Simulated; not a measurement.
**ScB2: single points about a listed cell**

Aim: see how energy, forces, stress and gap of ScB2 answer to further strains and shifts, swapped elements. Nothing is relaxed unless a step says so.

Program: an electronic-structure code. Level of theory: DFT PBEsol, scalar-relativistic, plane waves, PAW. These are calculated values, not measurements.

1 further run of the same task is left out (set aside as unsound or not needed).

## Step 1: The structure to begin with

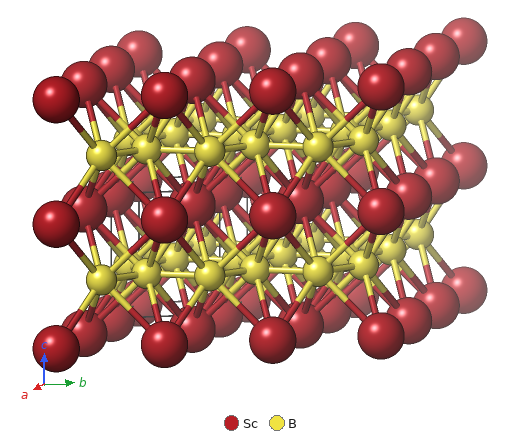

Start, viewed slightly off an axis; scandium red, boron yellow. 3×3×2 cells are drawn. Atoms on the faces are drawn again on the opposite ones.

Structure file:

```cif
data_structure
_symmetry_space_group_name_H-M 'P6/mmm'
_symmetry_Int_Tables_number 191
_cell_length_a 3.1500
_cell_length_b 3.1500
_cell_length_c 3.5200
_cell_angle_alpha 90.000
_cell_angle_beta 90.000
_cell_angle_gamma 120.000
_cell_volume 30.25
loop_
_atom_site_label
_atom_site_type_symbol
_atom_site_symmetry_multiplicity
_atom_site_Wyckoff_symbol
_atom_site_fract_x
_atom_site_fract_y
_atom_site_fract_z
_atom_site_occupancy
Sc1 Sc 1 a 0.00000 0.00000 0.00000 1
B1 B 2 d 0.33333 0.66667 0.50000 1
```

The structure comes from the Crystallography Open Database.

## Step 2: Substitution of an element, cell strained: Sc → Y, first probe

Against the listed cell: Y takes all sites of Sc, and lengths are scaled by 1.036 as a first guess of the size; strain xx, yy, zz, yz, xz, xy = +6.4, +6.4, -2.6, +0.0, +0.0, +0.0 %.

input.yaml

```yaml
crystal:
  lattice:
    - [3.4702655221, 0.0, 0.0]
    - [-1.7351327611, 3.0053381, 0.0]
    - [0.0, 0.0, 3.5498366864]
  atoms:
    - { symbol: "Y", position: [0.0, 0.0, 0.0] }
    - { symbol: B, position: [0.3333333333, 0.6666666667, 0.5] }
    - { symbol: B, position: [0.6666666667, 0.3333333333, 0.5] }
basis:
  ecutwfc: 420
kpoints:
  mp_grid: { grid: [6, 6, 6] }
hamiltonian:
  xc: pbesol
scf:
  occupations: { method: gaussian, width: 0.1 }
output:
  forces: true
  stress: true
  eigenvalues: true
```

Output:

```text
[... 31 lines left out ...]
SCF 1 converged in 6 iterations: F = -4101.909882 eV  dr2 = 1.67e-8
SCF converged after 6 iterations
Free energy (F): -4101.909882 eV
Harris-Foulkes:  -4101.909882 eV  (|F-HF|=1.33e-8)
Internal energy: -4101.903608 eV  (E = F + TS)
E sigma→0 (E₀):  -4101.906745 eV
Entropy (-TS):   -0.006275 eV (-2.092 meV/atom)
Fermi energy:    11.547668 eV
--- Per-component energies (eV) ---
  E_band       = -44.277460
  E_kinetic    = 400.560822
  E_local      = -498.286787  (includes V_loc(G=0)·N_el)
  E_nonlocal   = 73.527874
  E_hartree    = 157.650515
  E_xc         = -236.450304
  E_vxc        = -275.512141  (∫ρ·V_xc dr)
  E_paw        = -2924.185042  (= ΣΔE_a)
  E_vpaw       = -59.865358  (= ΣTr[D̂ρ^β])
  E_aug_tail   = -0.000002  (compensation charges beyond the density's cutoff)
  E_ewald      = -1074.898878
  E_core_change = 0.178195  (= ΣΔE_core)
  E_smearing   = -0.006275  (= −TS)
  E_closure    = -0.000000  (closes the sum)
  Σ components = -4101.909882   (vs F -4101.909882, Δ=0.00e0)
--- Forces (eV/Å), atoms counted from 1 ---
  atom   1  Y     -0.00000000    -0.00000000     0.00000000
  atom   2  B      0.00000000     0.00000000     0.00000000
  atom   3  B     -0.00000000    -0.00000000     0.00000000
  max |Σ_I F_I| component: 7.40e-17 eV/Å
--- Stress (GPa, compression-positive) ---
      -17.210304       0.000000       0.000000
        0.000000     -17.210304       0.000000
        0.000000       0.000000      15.411157
  P = ⅓ Tr σ = -6.3365 GPa (-63.365 kbar)
--- Band table (eV; the first three rows and the last of 28) ---
  k-point 0: bands = ["-29.1529", "-9.2740", "-8.9701", "-8.9701", "1.1840", "10.1620", "10.1620", "11.2909", "11.4712", "15.0327", "16.8143", "16.8143", "17.3092"]
  k-point 1: bands = ["-29.1445", "-9.4256", "-8.9581", "-8.9581", "1.5947", "9.4938", "10.3984", "10.3984", "13.2534", "14.9318", "14.9318", "15.1990", "17.0800"]
  k-point 2: bands = ["-29.1275", "-9.7107", "-8.9340", "-8.9340", "2.5686", "7.6869", "11.0193", "11.0193", "13.5918", "13.5918", "15.3942", "15.4468", "15.4468"]
  k-point 27: bands = ["-29.0343", "-9.5761", "-9.4141", "-9.4141", "4.6652", "4.6652", "8.7761", "10.5475", "10.5475", "18.2280", "18.4098", "18.4098", "19.2574"]
```

Wall time 0.83 s (1 thread of an Arm CPU, shared host); peak memory 0.28 GiB.

## Step 3: Substitution of an element, cell strained: Sc → Y

input.yaml, as its differences from that of step 2:

```diff
@@ -12,3 +12,3 @@
 kpoints:
-  mp_grid: { grid: [6, 6, 6] }
+  mp_grid: { grid: [15, 15, 12] }
 hamiltonian:
```

Output:

```text
Warning: RAYON_NUM_THREADS=1 ignored (pool sized by the plan → 1); use --threads N
Engine: dft, aarch64-unknown-linux-gnu
Pseudopotentials: kind: paw
Pseudopotential: Y, paw, valence charge 11, recommended cutoff 420 eV (normal), Y.paw
Pseudopotential: B, paw, valence charge 3, recommended cutoff 420 eV (normal), B.paw
Functional definition: PBEsol
  exchange = pbesol_x
  correlation = pbesol_c
Crystal: 3 atoms, lattice volume = 37.022 Å³
Basis set: ecut = 420 eV, 725 PW (Γ), exchange–correlation on 48×48×48 points (8 copies of the dense FFT grid, shifted against one another)
Bands: 13, of which v1, the nominal top of the filled ones, is band 9 counted from 1 (8 counted from 0)
Symmetry: 24 space group operations
Space group: P6/mmm (ITA 191), of the structure as read, at distance tolerance 3.3e-5 Å
k-points: 189 of 2700
Non-local potential: Y, projectors of the file, l = 0: 3, l = 1: 2, l = 2: 2, l = 3: 1
Non-local potential: B, projectors of the file, l = 0: 2, l = 1: 2, l = 2: 1
PAW form: soft (Blöchl's): semilocal exchange-correlation on the pseudo side does not see the compensation charge
PAW frozen core: Y, regenerated for the run's functional, and the local potential with it (the file was generated under x = pbe(κ = 0.804, μ = 0.2195149727645171), c = pbe(β = 0.06672455060314922))
PAW frozen core: B, regenerated for the run's functional, and the local potential with it (the file was generated under x = pbe(κ = 0.804, μ = 0.2195149727645171), c = pbe(β = 0.06672455060314922))
PAW one-centre angular grid: Y, 590 points (default); XC on 64 Gauss nodes
PAW one-centre angular grid: B, 110 points (default); XC on 64 Gauss nodes
Initial density: superposition of atomic densities (neutral atoms: chi_scale 0, normalization atom), corrected by the library's trained network
Initial wavefunctions: pseudopotential atomic-orbital guess
Functional: x = pbesol(κ = 0.804, μ = 0.12345679012345678), c = pbesol(β = 0.046)
SCF iter   1: F=—  HF=-4101.928395 eV  |F-HF|=—  |Δ(HF+E_count)|=         —  Δρ=3.91e-3  dr2=7.09e-3  ethr=1.77e-3  ⟨swp⟩=4.8  Hψ=12457  notcnv=0
preconditioner: auto → none  [metal: Δε(μ)=0.028 eV  Ē_g=15.369 eV  σ=0.100 eV  W_gap=0.16  n_scr=8 (ndim 8)  ℏωp=23.6 eV  f_vac=0.000  D(μ)=0.83/eV (n_scr^D=2)  sad-step TF]
SCF iter   2: F=—  HF=-4101.927068 eV  |F-HF|=—  |Δ(HF+E_count)|=   1.33e-3  Δρ=2.09e-3  dr2=2.06e-3  ethr=4.17e-5  ⟨swp⟩=1.5  Hψ=4446  notcnv=0
SCF iter   3: F=—  HF=-4101.926538 eV  |F-HF|=—  |Δ(HF+E_count)|=   5.29e-4  Δρ=3.68e-4  dr2=5.48e-5  ethr=1.21e-5  ⟨swp⟩=2.0  Hψ=3243  notcnv=0
SCF iter   4: F=—  HF=-4101.926524 eV  |F-HF|=—  |Δ(HF+E_count)|=   1.44e-5  Δρ=1.09e-4  dr2=2.93e-6  ethr=3.22e-7  ⟨swp⟩=2.0  Hψ=3804  notcnv=0
SCF iter   5: F=—  HF=-4101.926524 eV  |F-HF|=—  |Δ(HF+E_count)|=   3.17e-7  Δρ=2.66e-5  dr2=2.15e-7  ethr=1.72e-8  ⟨swp⟩=2.0  Hψ=3944  notcnv=0
SCF iter   6: F=-4101.926524 eV  HF=-4101.926524 eV  |F-HF|=1.93e-8  |Δ(HF+E_count)|=   9.05e-8  Δρ=8.26e-6  dr2=2.36e-8  ethr=5.88e-10  ⟨swp⟩=5.0  Hψ=8389  notcnv=0
SCF 1 converged in 6 iterations: F = -4101.926524 eV  dr2 = 2.36e-8
SCF converged after 6 iterations
Free energy (F): -4101.926524 eV
Harris-Foulkes:  -4101.926524 eV  (|F-HF|=1.93e-8)
Internal energy: -4101.922418 eV  (E = F + TS)
E sigma→0 (E₀):  -4101.924471 eV
Entropy (-TS):   -0.004106 eV (-1.369 meV/atom)
Fermi energy:    11.590849 eV
--- Per-component energies (eV) ---
  E_band       = -44.327637
  E_kinetic    = 400.569868
  E_local      = -498.256206  (includes V_loc(G=0)·N_el)
  E_nonlocal   = 73.501310
  E_hartree    = 157.620329
  E_xc         = -236.453417
  E_vxc        = -275.515697  (∫ρ·V_xc dr)
  E_paw        = -2924.183617  (= ΣΔE_a)
  E_vpaw       = -59.864113  (= ΣTr[D̂ρ^β])
  E_aug_tail   = -0.000002  (compensation charges beyond the density's cutoff)
  E_ewald      = -1074.898878
  E_core_change = 0.178195  (= ΣΔE_core)
  E_smearing   = -0.004106  (= −TS)
  E_closure    = -0.000000  (closes the sum)
  Σ components = -4101.926524   (vs F -4101.926524, Δ=0.00e0)
--- Forces (eV/Å), atoms counted from 1 ---
  atom   1  Y      0.00000000     0.00000000     0.00000000
  atom   2  B      0.00000000     0.00000000     0.00000000
  atom   3  B     -0.00000000    -0.00000000     0.00000000
  max |Σ_I F_I| component: 1.48e-31 eV/Å
--- Stress (GPa, compression-positive) ---
      -17.241412      -0.000000       0.000000
       -0.000000     -17.241412       0.000000
        0.000000       0.000000      15.251164
  P = ⅓ Tr σ = -6.4106 GPa (-64.106 kbar)
--- Band table (eV; the first three rows and the last of 189) ---
  k-point 0: bands = ["-29.1577", "-9.2867", "-8.9700", "-8.9700", "1.1823", "10.1630", "10.1630", "11.2962", "11.4705", "15.0396", "16.8058", "16.8058", "17.3028"]
  k-point 1: bands = ["-29.1554", "-9.3280", "-8.9668", "-8.9668", "1.2894", "10.2230", "10.2230", "10.4499", "12.3030", "15.0813", "15.8836", "15.8836", "17.7357"]
  k-point 2: bands = ["-29.1492", "-9.4384", "-8.9581", "-8.9581", "1.5931", "9.4995", "10.3991", "10.3991", "13.2508", "14.9237", "14.9237", "15.2060", "17.0850"]
  k-point 188: bands = ["-29.0391", "-9.5895", "-9.4134", "-9.4134", "4.6632", "4.6632", "8.7692", "10.5563", "10.5563", "18.2289", "18.4061", "18.4061", "19.2500"]
```

Run time: 3.5 s. Hardware: 1 thread of an Arm CPU, shared host; peak memory 0.35 GiB.

## Step 4: A distortion that keeps the symmetry

Against the listed cell: strain xx, yy, zz, yz, xz, xy = +3.9, +3.9, +0.9, +0.0, +0.0, +0.0 %.

input.yaml

```yaml
crystal:
  lattice:
    - [3.2733854901, 0.0, 0.0]
    - [-1.6366927451, 2.8348349908, 0.0]
    - [0.0, 0.0, 3.5522784]
  atoms:
    - { symbol: Sc, position: [0.0, 0.0, 0.0] }
    - { symbol: B, position: [0.3333333333, 0.6666666667, 0.5] }
    - { symbol: B, position: [0.6666666667, 0.3333333333, 0.5] }
basis:
  ecutwfc: 420
kpoints:
  mp_grid: { grid: [15, 15, 12] }
hamiltonian:
  xc: pbesol
scf:
  occupations: { method: gaussian, width: 0.1 }
output:
  forces: true
  stress: true
  eigenvalues: true
  populations: true
```

Output:

```text
Warning: RAYON_NUM_THREADS=1 ignored (pool sized by the plan → 1); use --threads N
[... 2 set-up lines as earlier in the session ...]
Pseudopotential: Sc, paw, valence charge 11, recommended cutoff 420 eV (normal), Sc.paw
[... 4 set-up lines as earlier in the session ...]
Crystal: 3 atoms, lattice volume = 32.963 Å³
Basis set: ecut = 420 eV, 647 PW (Γ), exchange–correlation on 48×48×48 points (8 copies of the dense FFT grid, shifted against one another)
Bands: 13, of which v1, the nominal top of the filled ones, is band 9 counted from 1 (8 counted from 0)
[... 1 set-up line as earlier in the session ...]
Space group: P6/mmm (ITA 191), of the structure as read, at distance tolerance 3.2e-5 Å
k-points: 189 of 2700
Non-local potential: Sc, projectors of the file, l = 0: 3, l = 1: 2, l = 2: 3, l = 3: 1
[... 2 set-up lines as earlier in the session ...]
PAW frozen core: Sc, regenerated for the run's functional, and the local potential with it (the file was generated under x = pbe(κ = 0.804, μ = 0.2195149727645171), c = pbe(β = 0.06672455060314922))
[... 1 set-up line as earlier in the session ...]
PAW one-centre angular grid: Sc, 590 points (default); XC on 64 Gauss nodes
[... 4 set-up lines as earlier in the session ...]
SCF iter   1: F=—  HF=-2419.149864 eV  |F-HF|=—  |Δ(HF+E_count)|=         —  Δρ=3.68e-3  dr2=4.85e-3  ethr=1.77e-3  ⟨swp⟩=4.2  Hψ=11854  notcnv=0
preconditioner: auto → none  [metal: Δε(μ)=0.016 eV  Ē_g=7.831 eV  σ=0.100 eV  W_gap=0.09  n_scr=8 (ndim 8)  ℏωp=19.4 eV  f_vac=0.000  D(μ)=1.00/eV (n_scr^D=8)  sad-step TF]
SCF iter   2: F=—  HF=-2419.148358 eV  |F-HF|=—  |Δ(HF+E_count)|=   1.51e-3  Δρ=2.14e-3  dr2=2.11e-3  ethr=2.85e-5  ⟨swp⟩=1.1  Hψ=4018  notcnv=0
SCF iter   3: F=—  HF=-2419.147702 eV  |F-HF|=—  |Δ(HF+E_count)|=   6.56e-4  Δρ=1.85e-4  dr2=5.50e-6  ethr=1.24e-5  ⟨swp⟩=2.0  Hψ=3208  notcnv=0
SCF iter   4: F=—  HF=-2419.147696 eV  |F-HF|=—  |Δ(HF+E_count)|=   6.85e-6  Δρ=3.82e-5  dr2=2.96e-7  ethr=3.24e-8  ⟨swp⟩=2.1  Hψ=3943  notcnv=0
iter 5 did not close the SCF: its close was put off for the readings that it lacked (scf_convergence_deferred on its scf_iter line)
SCF iter   5: F=-2419.147696 eV  HF=-2419.147696 eV  |F-HF|=1.15e-9  |Δ(HF+E_count)|=   1.38e-7  Δρ=6.82e-6  dr2=9.44e-9  ethr=1.74e-9  ⟨swp⟩=1.9  Hψ=2681  notcnv=0
SCF iter   6: F=-2419.147696 eV  HF=-2419.147696 eV  |F-HF|=4.55e-12  |Δ(HF+E_count)|=   3.78e-9  Δρ=6.47e-7  dr2=8.94e-11  ethr=5.55e-11  ⟨swp⟩=2.6  Hψ=8003  notcnv=0
SCF 1 converged in 6 iterations: F = -2419.147696 eV  dr2 = 8.94e-11
SCF converged after 6 iterations
Free energy (F): -2419.147696 eV
Harris-Foulkes:  -2419.147696 eV  (|F-HF|=4.55e-12)
Internal energy: -2419.142690 eV  (E = F + TS)
E sigma→0 (E₀):  -2419.145193 eV
Entropy (-TS):   -0.005006 eV (-1.669 meV/atom)
Fermi energy:    10.888540 eV
--- Per-component energies (eV) ---
  E_band       = -112.170916
  E_kinetic    = 354.748875
  E_local      = -776.375037  (includes V_loc(G=0)·N_el)
  E_nonlocal   = 103.968667
  E_hartree    = 265.413836
  E_xc         = -167.445122
  E_vxc        = -205.034768  (∫ρ·V_xc dr)
  E_paw        = -1082.170754  (= ΣΔE_a)
  E_vpaw       = -120.306141  (= ΣTr[D̂ρ^β])
  E_aug_tail   = 0.000005  (compensation charges beyond the density's cutoff)
  E_ewald      = -1117.441607
  E_core_change = 0.158447  (= ΣΔE_core)
  E_smearing   = -0.005006  (= −TS)
  E_closure    = -0.000000  (closes the sum)
  Σ components = -2419.147696   (vs F -2419.147696, Δ=0.00e0)
--- Forces (eV/Å), atoms counted from 1 ---
  atom   1  Sc    -0.00000000    -0.00000000     0.00000000
  atom   2  B      0.00000000     0.00000000     0.00000000
  atom   3  B     -0.00000000    -0.00000000    -0.00000000
  max |Σ_I F_I| component: 3.70e-17 eV/Å
--- Stress (GPa, compression-positive) ---
      -22.489137       0.000000      -0.000000
        0.000000     -22.489137       0.000000
       -0.000000       0.000000     -11.128836
  P = ⅓ Tr σ = -18.7024 GPa (-187.024 kbar)
--- Band table (eV; the first three rows and the last of 189) ---
  k-point 0: bands = ["-37.4890", "-16.2823", "-16.0481", "-16.0481", "-0.3224", "9.5269", "9.8517", "9.8517", "10.5699", "14.5688", "14.5688", "15.4430", "15.4430"]
  k-point 1: bands = ["-37.4884", "-16.2927", "-16.0474", "-16.0474", "-0.2500", "8.8967", "9.9078", "9.9078", "11.1454", "14.2809", "14.2809", "15.3085", "15.3085"]
  k-point 2: bands = ["-37.4867", "-16.3208", "-16.0453", "-16.0453", "-0.0415", "7.9258", "10.0728", "10.0728", "11.9706", "13.7409", "13.7409", "14.9375", "14.9375"]
  k-point 188: bands = ["-37.4322", "-16.3386", "-16.2693", "-16.2693", "4.0220", "4.0220", "6.8732", "9.2879", "9.2879", "15.0806", "16.1672", "16.1672", "16.5525"]
--- Löwdin populations: 3 sites ---
  site symbol       q [e]
     0     Sc     10.0800
     1      B      3.4446
     2      B      3.4446
  spilling = 0.001816 (of n_electrons = 17.000000)
```

It took 4.1 s on 1 thread of an Arm CPU, shared host; peak memory 0.34 GiB.

Site by site:

```
atom  Löwdin electrons
 Sc1             10.08
  B2              3.44
  B3              3.44
```

## Step 5: A change within a subgroup

Against the listed cell: strain xx, yy, zz, yz, xz, xy = -1.6, +3.0, +0.5, +3.2, -1.9, -4.0 %; atoms moved by 0.25 Å root mean square, at most 0.29 Å.

input.yaml

```yaml
crystal:
  lattice:
    - [3.1001984907, -0.1259999996, -0.0587159998]
    - [-1.6592184459, 2.8738560463, 0.1174171948]
    - [-0.0656128, 0.1136256, 3.5376]
  atoms:
    - { symbol: Sc, position: [0.0, 0.0902475087, 0.0115036447] }
    - { symbol: B, position: [0.3988144092, 0.6542834502, 0.4942481776] }
    - { symbol: B, position: [0.6011855908, 0.255469041, 0.4942481776] }
basis:
  ecutwfc: 420
kpoints:
  mp_grid: { grid: [14, 14, 10] }
hamiltonian:
  xc: pbesol
scf:
  occupations: { method: gaussian, width: 0.1 }
output:
  forces: true
  stress: true
  eigenvalues: true
  populations: true
```

Output:

```text
Warning: 1 symmetry operations that the atoms keep within the bar at which the run's group was sought (crystal.symmetry.tolerance 1.0e-5, or twice it) were not taken beside the 1 unitary ones that the detection took (of a slab, those that keep its plane). If the more symmetric cell is meant, write the vectors of crystal.lattice to more decimals, or, with the positions in fractional coordinates, give it by lengths and angles (which lays the cell in the standard orientation, to which the deck's other Cartesian keys then refer), with the lengths that are meant to be equal typed equal, the angles likewise, and each angle that the symmetry fixes typed at its exact value (of a frozen-density pass: in the run whose state it reads). The detection then takes those 1 too, where the atoms keep them as a group. The lattice (crystal.lattice as typed, or as saved on a frozen-density pass laid at its state's geometry) misses each of them by more than the tolerance, the farthest off changing a squared length by the fraction 1.2e-5. The run does not impose them: its cell is that one, or, where this deck is also told that its lattice was moved onto its group, that cell laid onto the operations that were taken. If the cell is strained on purpose, what lies past the tolerance is rightly left out.
Warning: RAYON_NUM_THREADS=1 ignored (pool sized by the plan → 1); use --threads N
[... 7 set-up lines as earlier in the session ...]
Crystal: 3 atoms, lattice volume = 30.738 Å³
Basis set: ecut = 420 eV, 597 PW (Γ), exchange–correlation on 48×48×48 points (8 copies of the dense FFT grid, shifted against one another)
Bands: 13, of which v1, the nominal top of the filled ones, is band 9 counted from 1 (8 counted from 0)
Symmetry: 1 space group operations
Space group: P1 (ITA 1), of the structure as read, at distance tolerance 3.1e-5 Å
k-points: 984 of 1960 (time reversal used)
[... 10 set-up lines as earlier in the session ...]
SCF iter   1: F=—  HF=-2417.998235 eV  |F-HF|=—  |Δ(HF+E_count)|=         —  Δρ=5.20e-3  dr2=1.20e-2  ethr=1.77e-3  ⟨swp⟩=4.3  Hψ=63254  notcnv=0
preconditioner: auto → none  [metal: Δε(μ)=0.006 eV  Ē_g=8.085 eV  σ=0.100 eV  W_gap=0.03  n_scr=8 (ndim 8)  ℏωp=20.1 eV  f_vac=0.000  D(μ)=1.11/eV (n_scr^D=8)  sad-step TF]
SCF iter   2: F=—  HF=-2417.995926 eV  |F-HF|=—  |Δ(HF+E_count)|=   2.31e-3  Δρ=3.33e-3  dr2=6.16e-3  ethr=7.05e-5  ⟨swp⟩=1.0  Hψ=20664  notcnv=0
SCF iter   3: F=—  HF=-2417.994254 eV  |F-HF|=—  |Δ(HF+E_count)|=   1.67e-3  Δρ=4.02e-4  dr2=3.44e-5  ethr=3.62e-5  ⟨swp⟩=2.0  Hψ=16796  notcnv=0
SCF iter   4: F=—  HF=-2417.994252 eV  |F-HF|=—  |Δ(HF+E_count)|=   1.56e-6  Δρ=1.08e-4  dr2=2.49e-6  ethr=2.02e-7  ⟨swp⟩=2.0  Hψ=20023  notcnv=0
SCF iter   5: F=—  HF=-2417.994252 eV  |F-HF|=—  |Δ(HF+E_count)|=   2.61e-7  Δρ=2.90e-5  dr2=2.80e-7  ethr=1.46e-8  ⟨swp⟩=2.0  Hψ=19820  notcnv=0
SCF iter   6: F=-2417.994252 eV  HF=-2417.994252 eV  |F-HF|=8.20e-9  |Δ(HF+E_count)|=   3.46e-8  Δρ=6.25e-6  dr2=1.24e-8  ethr=5.88e-10  ⟨swp⟩=5.5  Hψ=54829  notcnv=0
SCF 1 converged in 6 iterations: F = -2417.994252 eV  dr2 = 1.24e-8
SCF converged after 6 iterations
Free energy (F): -2417.994252 eV
Harris-Foulkes:  -2417.994252 eV  (|F-HF|=8.20e-9)
Internal energy: -2417.988870 eV  (E = F + TS)
E sigma→0 (E₀):  -2417.991561 eV
Entropy (-TS):   -0.005382 eV (-1.794 meV/atom)
Fermi energy:    12.027441 eV
--- Per-component energies (eV) ---
  E_band       = -94.871000
  E_kinetic    = 362.145330
  E_local      = -763.586951  (includes V_loc(G=0)·N_el)
  E_nonlocal   = 106.371831
  E_hartree    = 264.695625
  E_xc         = -169.418519
  E_vxc        = -207.615173  (∫ρ·V_xc dr)
  E_paw        = -1083.141469  (= ΣΔE_a)
  E_vpaw       = -121.575591  (= ΣTr[D̂ρ^β])
  E_aug_tail   = 0.000005  (compensation charges beyond the density's cutoff)
  E_ewald      = -1135.213169
  E_core_change = 0.158447  (= ΣΔE_core)
  E_smearing   = -0.005382  (= −TS)
  E_closure    = 0.000000  (closes the sum)
  Σ components = -2417.994252   (vs F -2417.994252, Δ=0.00e0)
--- Forces (eV/Å), atoms counted from 1 ---
  atom   1  Sc     1.01310836    -1.75479313    -0.22045395
  atom   2  B     -2.53728514    -0.29503890     0.11019876
  atom   3  B      1.52417680     2.04983175     0.11020993
  max |Σ_I F_I| component: 4.53e-5 eV/Å
--- Stress (GPa, compression-positive) ---
        7.485161      18.862457       2.780969
       18.862457     -14.296131      -4.814448
        2.780970      -4.814449      16.647594
  P = ⅓ Tr σ = 3.2789 GPa (32.789 kbar)
--- Band table (eV; the first three rows and the last of 984) ---
  k-point 0: bands = ["-36.1322", "-14.9974", "-14.7284", "-14.6430", "0.1799", "9.5343", "10.0790", "11.2774", "12.8523", "13.6634", "15.4915", "15.7628", "16.7046"]
  k-point 1: bands = ["-36.1311", "-15.0166", "-14.7273", "-14.6414", "0.2949", "9.3721", "9.5469", "11.8740", "12.9084", "13.5188", "15.1887", "15.4050", "17.0701"]
  k-point 2: bands = ["-36.1283", "-15.0666", "-14.7243", "-14.6372", "0.6186", "8.2667", "9.5731", "12.5609", "13.1596", "13.2254", "14.7729", "14.9600", "17.3489"]
  k-point 983: bands = ["-36.0608", "-15.1530", "-15.0763", "-14.7286", "3.5311", "5.0898", "9.3077", "9.7224", "10.4773", "15.5273", "15.9021", "16.7621", "17.3819"]
--- Löwdin populations: 3 sites ---
  site symbol       q [e]
     0     Sc     10.1787
     1      B      3.3933
     2      B      3.3933
  spilling = 0.002041 (of n_electrons = 17.000000)
```

Wall time 35 s (1 thread of an Arm CPU, shared host); peak memory 0.72 GiB.

By site:

```csv
atom,Löwdin electrons
Sc1,10.18
B2,3.39
B3,3.39
```

(Continued in part 2 of 2.)
